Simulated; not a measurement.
# From PBE to G0W0: As2O3 (layers cut from the bulk crystal)

Wanted: the fundamental gap of As2O3 (layers cut from the bulk crystal) with a many-body correction, and what it costs.

Calculated with an electronic-structure code; PBE, then G0W0 on it, plane waves, PAW.

## Step 1: Set-up

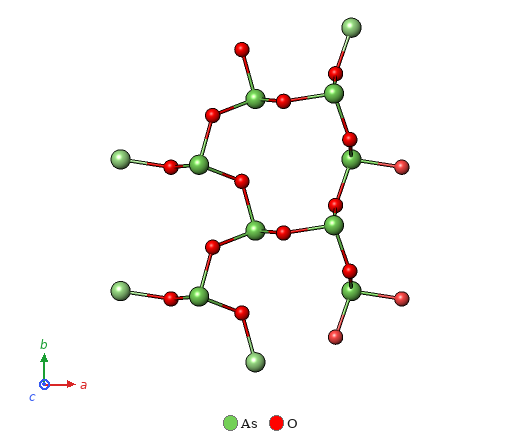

The cell as given, from above (arsenic green, oxygen red). 1×2×1 cells are drawn. Some periodic images of atoms are drawn too.

The cell holds 10 atoms: 4 As and 6 O. Cell: a = 8.013 Å, b = 4.572 Å, c = 31.500 Å, α = 90.0°, β = 90.0°, γ = 90.0°. It derives from As2O3. Vacuum lies along c.

The start is a generated structure, not a measured one. The Coulomb interaction is cut off across the vacuum.

## Step 2: Relaxing the structure

Gaps follow bond lengths, so the structure is brought to rest first.

This step: DFT, PBE-D3(BJ), plane waves, PAW; PAW set soft_1.

The input, input.yaml:

```yaml
crystal:
  lattice:
    - [8.0131, 0.0, 0.0]
    - [0.0, 4.5717, 0.0]
    - [0.0, 0.0, 31.5]
  atoms:
    - { symbol: As, position: [0.94469923, 0.20874, 0.4655506874] }
    - { symbol: O, position: [0.1628657, 0.1494, 0.4670036618] }
    - { symbol: O, position: [0.87594698, 0.8592, 0.4816749966] }
    - { symbol: As, position: [0.52877194, 0.66798, 0.4854334587] }
    - { symbol: O, position: [0.47004098, 0.0419, 0.4889540137] }
    - { symbol: O, position: [0.34343288, 0.5419, 0.5110459863] }
    - { symbol: As, position: [0.28470192, 0.16798, 0.5145665413] }
    - { symbol: O, position: [0.93752687, 0.3592, 0.5183250034] }
    - { symbol: O, position: [0.65060816, 0.6494, 0.5329963382] }
    - { symbol: As, position: [0.86877462, 0.70874, 0.5344493126] }
  periodic: [true, true, false]
kpoints:
  mp_grid: { grid: [2, 6, 1] }
hamiltonian:
  xc: pbe
  dispersion: d3bj
  pseudopotentials: { kind: paw, paw: { folder: soft_1 } }
scf:
  occupations: { method: fermi_dirac, width: 0.02 }
relax:
  f_tol: 0.01
  max_steps: 100
  cell: {}
output:
  write_density: true
  write_potential: true
  elf: true
  volumetric_format: npy
```

On the command line:

```bash
> dft run input.yaml --threads 4 --pin off --max-ram 17510MiB --backend cpu --events-out ev --progress --plain --runs-dir out
```

Numbers of over 12 decimals in the logs are rounded to 6 here.

The program printed:

```text
Engine: dft, aarch64-unknown-linux-gnu
Pseudopotentials: kind: paw
Pseudopotential: As, paw, valence charge 15, recommended cutoff 420 eV (normal), soft_1/As.paw
Pseudopotential: O, paw, valence charge 6, recommended cutoff 420 eV (normal), soft_1/O.paw
Functional definition: PBE
  parameter kappa = 0.804
  parameter beta = 0.066725
  exchange = pbe_x(kappa = kappa, mu = beta*pi^2/3)
  correlation = pbe_c(beta = beta)
Crystal: 10 atoms, lattice volume = 1153.955 Å³
Basis set: ecut = 420 eV, 22645 PW (Γ), exchange–correlation on 108×64×432 points (8 copies of the dense FFT grid, shifted against one another)
Bands: 58, of which v1, the nominal top of the filled ones, is band 48 counted from 1 (47 counted from 0)
Symmetry: 2 space group operations
Space group: P21 (ITA 4), of the structure as read, at distance tolerance 1.0e-4 Å
k-points: 8 of 12 (time reversal used)
Non-local potential: As, projectors of the file, l = 0: 2, l = 1: 2, l = 2: 3, l = 3: 1
Non-local potential: O, projectors of the file, l = 0: 2, l = 1: 2, l = 2: 1
PAW form: soft (Blöchl's): semilocal exchange-correlation on the pseudo side does not see the compensation charge
PAW one-centre angular grid: As, 590 points (default); XC on 64 Gauss nodes
PAW one-centre angular grid: O, 110 points (default); XC on 64 Gauss nodes
Initial density: superposition of atomic densities (neutral atoms: chi_scale 0, normalization atom)
Initial wavefunctions: pseudopotential atomic-orbital guess
Functional: x = pbe(κ = 0.804, μ = 0.219515), c = pbe(β = 0.066725)
SCF iter   1: F=—  HF=-22836.433018 eV  |F-HF|=—  |Δ(HF+E_count)|=         —  Δρ=5.55e-2  dr2=3.43e1  ethr=3.10e-3  ⟨swp⟩=9.8  Hψ=2092  notcnv=0
preconditioner: auto → Resta (q_TF=auto, 1.803 Å⁻¹)  ε∞=1.4  [insulator: Δε(μ)=5.205 eV  Ē_g=11.215 eV  σ=0.020 eV  W_gap=1.00  n_scr=128 (ndim 8)  ℏωp=7.3 eV  f_vac=0.824  D(μ)=0.00/eV (n_scr^D=0)  ε∞_Penn≈1.4  vacuum switching on, ρ_ref=9.1e-3 e/Å³]
SCF iter   2: F=—  HF=-22829.101898 eV  |F-HF|=—  |Δ(HF+E_count)|=    7.33e0  Δρ=3.45e-2  dr2=8.27e0  ethr=3.10e-3  ⟨swp⟩=4.1  Hψ=1056  notcnv=0  defer=35
SCF iter   3: F=—  HF=-22827.098987 eV  |F-HF|=—  |Δ(HF+E_count)|=    2.00e0  Δρ=8.51e-3  dr2=4.40e-1  ethr=3.10e-3  ⟨swp⟩=4.4  Hψ=944  notcnv=0  defer=26
SCF iter   4: F=—  HF=-22827.085034 eV  |F-HF|=—  |Δ(HF+E_count)|=   1.40e-2  Δρ=3.50e-3  dr2=1.39e-1  ethr=4.59e-4  ⟨swp⟩=4.8  Hψ=936  notcnv=0  defer=26
SCF iter   5: F=—  HF=-22827.058935 eV  |F-HF|=—  |Δ(HF+E_count)|=   2.61e-2  Δρ=1.20e-3  dr2=1.47e-2  ethr=1.45e-4  ⟨swp⟩=3.2  Hψ=821  notcnv=0  defer=25
SCF iter   6: F=—  HF=-22827.055984 eV  |F-HF|=—  |Δ(HF+E_count)|=   2.95e-3  Δρ=3.18e-4  dr2=5.99e-4  ethr=1.53e-5  ⟨swp⟩=2.4  Hψ=713  notcnv=0  defer=25
SCF iter   7: F=—  HF=-22827.056257 eV  |F-HF|=—  |Δ(HF+E_count)|=   2.73e-4  Δρ=2.77e-4  dr2=7.92e-4  ethr=6.24e-7  ⟨swp⟩=3.1  Hψ=913  notcnv=0  defer=25
SCF iter   8: F=—  HF=-22827.056107 eV  |F-HF|=—  |Δ(HF+E_count)|=   1.50e-4  Δρ=3.41e-5  dr2=1.24e-5  ethr=6.24e-7  ⟨swp⟩=2.1  Hψ=654  notcnv=0  defer=25
SCF iter   9: F=—  HF=-22827.056389 eV  |F-HF|=—  |Δ(HF+E_count)|=   2.82e-4  Δρ=1.32e-5  dr2=1.16e-6  ethr=1.29e-8  ⟨swp⟩=2.9  Hψ=900  notcnv=0  defer=25
SCF iter  10: F=-22827.056389 eV  HF=-22827.056389 eV  |F-HF|=8.00e-8  |Δ(HF+E_count)|=   3.82e-7  Δρ=3.29e-6  dr2=5.69e-8  ethr=1.04e-10  ⟨swp⟩=10.9  Hψ=4017  notcnv=0
SCF 1 converged in 10 iterations: F = -22827.056389 eV  dr2 = 5.69e-8
  greatest PAW one-centre occupation: 1.000 electrons in one spin orbital (limit 2), on the As atom at site 9 (counted from 0), in its partial waves of l = 2
relax step   1: F+E_penalty+E_count = -22827.05638898 eV  Δ(F+E_penalty+E_count) = +0.000e0 eV  max|allowed force component| = 1.147e0 eV/Å  Δτ_max = 0.0000 Å  P = +2.921 N/m  Ω = 1153.955 Å³  fix = [c, alpha, beta]  reactions: c +0.000 N/m; beta +0.000 N/m/rad  (10 SCF iters, dr2 threshold 1.00e-7 eV, accepted)
[... from here on, the SCF cycles and remarks between the steps are left out ...]
relax step   2: F+E_penalty+E_count = -22827.19673375 eV  Δ(F+E_penalty+E_count) = -1.403e-1 eV  max|allowed force component| = 5.455e-1 eV/Å  Δτ_max = 0.0409 Å  P = +1.498 N/m  Ω = 1178.450 Å³  energy of the carried Pulay correction = -6.223e-3 eV  fix = [c, alpha, beta]  reactions: c +0.000 N/m; beta +0.000 N/m/rad  (7 SCF iters, dr2 threshold 1.00e-6 eV, accepted)
relax step   3: F+E_penalty+E_count = -22827.24850089 eV  Δ(F+E_penalty+E_count) = -5.177e-2 eV  max|allowed force component| = 8.187e-2 eV/Å  Δτ_max = 0.0339 Å  P = -0.042 N/m  Ω = 1198.546 Å³  energy of the carried Pulay correction = -1.123e-2 eV  fix = [c, alpha, beta]  reactions: c -0.000 N/m; beta -0.000 N/m/rad  (7 SCF iters, dr2 threshold 1.00e-6 eV, accepted)
relax step   4: F+E_penalty+E_count = -22827.25391285 eV  Δ(F+E_penalty+E_count) = -5.412e-3 eV  max|allowed force component| = 5.273e-2 eV/Å  Δτ_max = 0.0242 Å  P = +0.032 N/m  Ω = 1189.767 Å³  energy of the carried Pulay correction = -9.055e-3 eV  fix = [c, alpha, beta]  reactions: c -0.000 N/m; beta -0.000 N/m/rad  (6 SCF iters, dr2 threshold 4.19e-7 eV, accepted)
relax step   5: F+E_penalty+E_count = -22827.25463984 eV  Δ(F+E_penalty+E_count) = -7.270e-4 eV  max|allowed force component| = 1.187e-2 eV/Å  Δτ_max = 0.0084 Å  P = +0.005 N/m  Ω = 1190.458 Å³  energy of the carried Pulay correction = -9.227e-3 eV  fix = [c, alpha, beta]  reactions: c -0.000 N/m; beta -0.000 N/m/rad  (7 SCF iters, dr2 threshold 1.74e-7 eV, accepted)
relax step   6: F+E_penalty+E_count = -22827.25458160 eV  Δ(F+E_penalty+E_count) = +5.824e-5 eV  max|allowed force component| = 1.625e-3 eV/Å  Δτ_max = 0.0028 Å  P = +0.002 N/m  Ω = 1190.825 Å³  energy of the carried Pulay correction = -9.318e-3 eV  fix = [c, alpha, beta]  reactions: c +0.000 N/m; beta +0.000 N/m/rad  (6 SCF iters, dr2 threshold 8.81e-9 eV, accepted)
relax step   7: F+E_penalty+E_count = -22827.26611224 eV  Δ(F+E_penalty+E_count) = -1.153e-2 eV  max|allowed force component| = 1.933e-3 eV/Å  Δτ_max = 0.0000 Å  P = +0.061 N/m  Ω = 1190.825 Å³  fix = [c, alpha, beta]  reactions: c +0.000 N/m; beta +0.000 N/m/rad  stress off target by 6.93e-2 N/m on what of the cell is left free  SCF on the basis re-selected at this cell (its energy is not comparable with the rows above)  (7 SCF iters)
relax step   8: F+E_penalty+E_count = -22827.26490850 eV  Δ(F+E_penalty+E_count) = +1.204e-3 eV  max|allowed force component| = 1.591e-2 eV/Å  Δτ_max = 0.0089 Å  P = +0.007 N/m  Ω = 1197.141 Å³  energy of the carried Pulay correction = -1.538e-3 eV  fix = [c, alpha, beta]  reactions: c +0.000 N/m; beta +0.000 N/m/rad  (8 SCF iters, dr2 threshold 8.10e-9 eV, accepted)
relax step   9: F+E_penalty+E_count = -22827.26511396 eV  Δ(F+E_penalty+E_count) = -2.055e-4 eV  max|allowed force component| = 8.366e-3 eV/Å  Δτ_max = 0.0029 Å  P = -0.008 N/m  Ω = 1196.462 Å³  energy of the carried Pulay correction = -1.368e-3 eV  fix = [c, alpha, beta]  reactions: c -0.000 N/m; beta -0.000 N/m/rad  (7 SCF iters, dr2 threshold 1.58e-8 eV, accepted)
relax step  10: F+E_penalty+E_count = -22827.26634687 eV  Δ(F+E_penalty+E_count) = -1.233e-3 eV  max|allowed force component| = 8.397e-3 eV/Å  Δτ_max = 0.0000 Å  P = -0.005 N/m  Ω = 1196.462 Å³  fix = [c, alpha, beta]  reactions: c -0.000 N/m; beta -0.000 N/m/rad  stress off target by 6.51e-3 N/m on what of the cell is left free  SCF on the basis re-selected at this cell (its energy is not comparable with the rows above)  (8 SCF iters)
basis re-selected at this cell: Δ(F+E_penalty+E_count) = -1.233e-3 eV, ΔP = +0.003 N/m vs the last step (what re-selecting the basis moved, of the pressure what is left beyond the Pulay correction that the steps carried, after the strain that the cell walked since its last selection, with what the two solves' SCF thresholds leave and, on support functions, any second-order correction that the steps lacked; it is no m [...]
WARN: The output density's exchange-correlation potential varies sharply where the density is thin. Do not read a vacuum level from v_tot or v_xc, or from such a field of the output density. On a cell that repeats whose density bears no net charge and no dipole along the vacuum's axis use v_es (v_loc + v_h of the components); under efield.dipole_correction with no amplitude use v_es + v_field, which holds any externa [...]
SCF converged after 8 iterations
an eigenvalue changed by more than its tolerance at an iteration that met the thresholds in force, so the SCF went on 2 times, its first undamped step at iteration 7: the last check found none over its tolerance
Free energy (F): -22827.266347 eV
Harris-Foulkes:  -22827.266347 eV  (|F-HF|=3.57e-10)
Internal energy: -22827.266347 eV  (E = F + TS)
E sigma→0 (E₀):  -22827.266347 eV
Fermi energy:    -4.205918 eV
--- Per-component energies (eV) ---
  E_band       = -2406.729925
  E_kinetic    = 1391.653637
  E_local      = -162072.955183  (includes V_loc(G=0)·N_el)
  E_nonlocal   = -1250.023351
  E_hartree    = 80537.628116
  E_xc         = -705.292438
  E_vxc        = -834.952681  (∫ρ·V_xc dr)
  E_paw        = -9033.892816  (= ΣΔE_a)
  E_vpaw       = -715.713098  (= ΣTr[D̂ρ^β])
  E_aug_tail   = 0.004538  (compensation charges beyond the density's cutoff)
  E_ewald      = 68306.580518
  E_disp       = -0.969368  (pairwise vdW)
  E_smearing   = -0.000000  (= −TS)
  E_closure    = -0.000000  (closes the sum)
  Σ components = -22827.266347   (vs F -22827.266347, Δ=0.00e0)
--- Forces (eV/Å), atoms counted from 1 ---
  atom   1  As     0.00755175    -0.00517354     0.00839735
  atom   2  O     -0.00406315     0.00097779    -0.00273565
  atom   3  O      0.00214410     0.00359423     0.00053975
  atom   4  As     0.00038247     0.00058002     0.00173304
  atom   5  O     -0.00016069     0.00002219     0.00047224
  atom   6  O      0.00016069     0.00002219    -0.00047224
  atom   7  As    -0.00038247     0.00058002    -0.00173304
  atom   8  O     -0.00214410     0.00359423    -0.00053975
  atom   9  O      0.00406315     0.00097779     0.00273565
  atom  10  As    -0.00755175    -0.00517354    -0.00839735
  max |Σ_I F_I| component: 1.40e-6 eV/Å
--- 2D stress c σ (N/m, compression-positive) ---
       -0.006506      -0.000000      -0.000000
       -0.000000      -0.002628       0.000000
       -0.000000       0.000000      -0.000000
  P = ½ c Tr σ = -0.0046 N/m
--- Band table (eV; the first three rows and the last of 8) ---
  k-point 0: bands = [... 44 lower, -7.4168, -7.0293, -6.8969, -6.1893, -2.1115, -1.8091 (-1.8091°), -1.6237 (-1.6237°), -1.1087 (-1.1087°), ... 6 higher]
  k-point 1: bands = [... 44 lower, -7.3652, -7.0715, -7.0044, -6.3250, -1.9930, -1.8132, -1.4455 (-1.4455°), -1.3928 (-1.3928°), ... 6 higher]
  k-point 2: bands = [... 44 lower, -7.4061, -7.3833, -6.8851, -6.5970, -1.9612, -1.7608, -1.6281, -1.3221, ... 6 higher]
  k-point 7: bands = [... 44 lower, -7.3175, -7.3175, -6.7872, -6.7872, -1.9958, -1.9958, -1.6363, -1.6363, ... 6 higher]
  ° read free of the cell's end (the report's vacuum.weakly_bound_levels)
--- Relaxed structure (8 steps of the walk, 8 accepted, 2 SCFs on fresh bases) ---
  F+E_penalty+E_count = -22827.26634687 eV   max|allowed force component| = 8.397e-3 eV/Å   (the final SCF, on the basis selected at the relaxed cell)
  cell:  # Å, volume = 1196.4625 Å³
    - [8.198062, 0, 0]
    - [0, 4.633160, 0]
    - [0, 0, 31.5]
  atoms:
    - { symbol: As, position: [0.948859, 0.211672, 0.465593] }
    - { symbol: O, position: [0.164833, 0.151671, 0.465937] }
    - { symbol: O, position: [0.876744, 0.854300, 0.480123] }
    - { symbol: As, position: [0.526921, 0.665445, 0.485215] }
    - { symbol: O, position: [0.471371, 0.044132, 0.488290] }
    - { symbol: O, position: [0.342102, 0.544132, 0.511710] }
    - { symbol: As, position: [0.286553, 0.165445, 0.514785] }
    - { symbol: O, position: [0.936730, 0.354300, 0.519877] }
    - { symbol: O, position: [0.648641, 0.651671, 0.534063] }
    - { symbol: As, position: [0.864615, 0.711672, 0.534407] }
```

The job ended after 2.2 min (4 threads of Arm Neoverse V1, shared host; peak memory 1.9 GiB; 8.3 min of CPU time).

The steps of the relaxation:

```
step  energy less that of the first step (eV)  largest force component (eV/Å)  volume (Å³)
   1                                   0.0000                          1.1472      1153.95
   2                                  -0.1403                          0.5455      1178.45
   3                                  -0.1921                          0.0819      1198.55
   4                                  -0.1975                          0.0527      1189.77
   5                                  -0.1983                          0.0119      1190.46
   6                                  -0.1982                          0.0016      1190.82
  7*                                  -0.2097                          0.0019      1190.82
   8                                  -0.2085                          0.0159      1197.14
   9                                  -0.2087                          0.0084      1196.46
 10*                                  -0.2100                          0.0084      1196.46
```

Relaxation steps marked * repeat the geometry before them on a plane-wave basis chosen anew for their cell, so energy and pressure can jump there.

The run keeps the 2 symmetry operations that it works with, so distortions that break them were not tested.

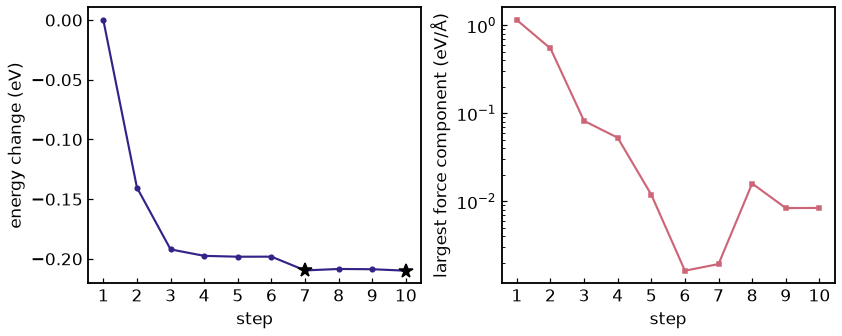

Energy and largest force along the relaxation. Stars mark steps on a basis chosen anew.

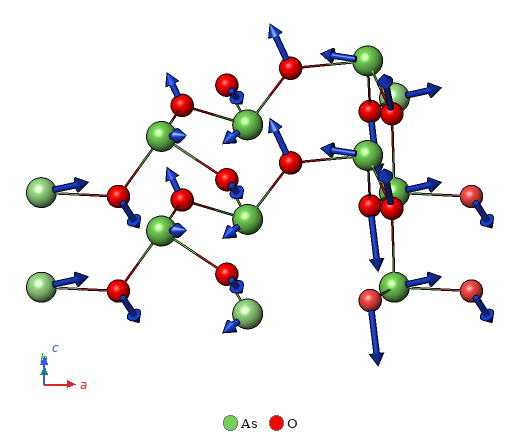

Displacements in the relaxation, exaggerated, measured against the changing cell; the longest in the cell stands for 0.05 Å. 1×2×1 cells are drawn. Some periodic images of atoms are drawn too.

| cell as run | before | after | change |
| --- | --- | --- | --- |
| a (Å) | 8.013 | 8.198 | +2.3 % |
| b (Å) | 4.572 | 4.633 | +1.3 % |

The atoms that moved most (Å, along periodic axes as changes of fractional coordinates times the final cell, across vacuum about the mean position):

```
atom      dx      dy      dz  length
  O3   0.007  -0.023  -0.049   0.054
  O8  -0.007  -0.023   0.049   0.054
  O9  -0.016   0.011   0.034   0.039
  O2   0.016   0.011  -0.034   0.039
 As1   0.034   0.014   0.001   0.037
As10  -0.034   0.014  -0.001   0.037
  O6  -0.011   0.010   0.021   0.026
  O5   0.011   0.010  -0.021   0.026
```

The relaxed structure:

```cif
data_structure
_symmetry_space_group_name_H-M 'P 1'
_symmetry_Int_Tables_number 1
_cell_length_a 8.1981
_cell_length_b 4.6332
_cell_length_c 31.5000
_cell_angle_alpha 90.000
_cell_angle_beta 90.000
_cell_angle_gamma 90.000
_cell_volume 1196.46
loop_
_atom_site_label
_atom_site_type_symbol
_atom_site_fract_x
_atom_site_fract_y
_atom_site_fract_z
_atom_site_occupancy
As1 As 0.94886 0.21167 0.46559 1
O2 O 0.16483 0.15167 0.46594 1
O3 O 0.87674 0.85430 0.48012 1
As4 As 0.52692 0.66544 0.48522 1
O5 O 0.47137 0.04413 0.48829 1
O6 O 0.34210 0.54413 0.51171 1
As7 As 0.28655 0.16544 0.51478 1
O8 O 0.93673 0.35430 0.51988 1
O9 O 0.64864 0.65167 0.53406 1
As10 As 0.86462 0.71167 0.53441 1
```

[end of part 1 of 2]

[Paths, hosts, dates, memory and timing lines, banners, echoed tables and standing remarks are left out of the program output.]

[Logs are printed without paths, hosts, clocks, repeated set-up lines and the standing remarks that a program may print on its own settings, such as how far it seeks lower states.]

[Runs of the session that timed out or met a known fault of the program may be left out.]

[Cells called generated may have been cut or substituted from an entry of the Crystallography Open Database or the Materials Project.]

[Hosts, paths, dates, database ids (printed as entryN), source tags and the programs' standing remarks are cut or masked in the printed files.]
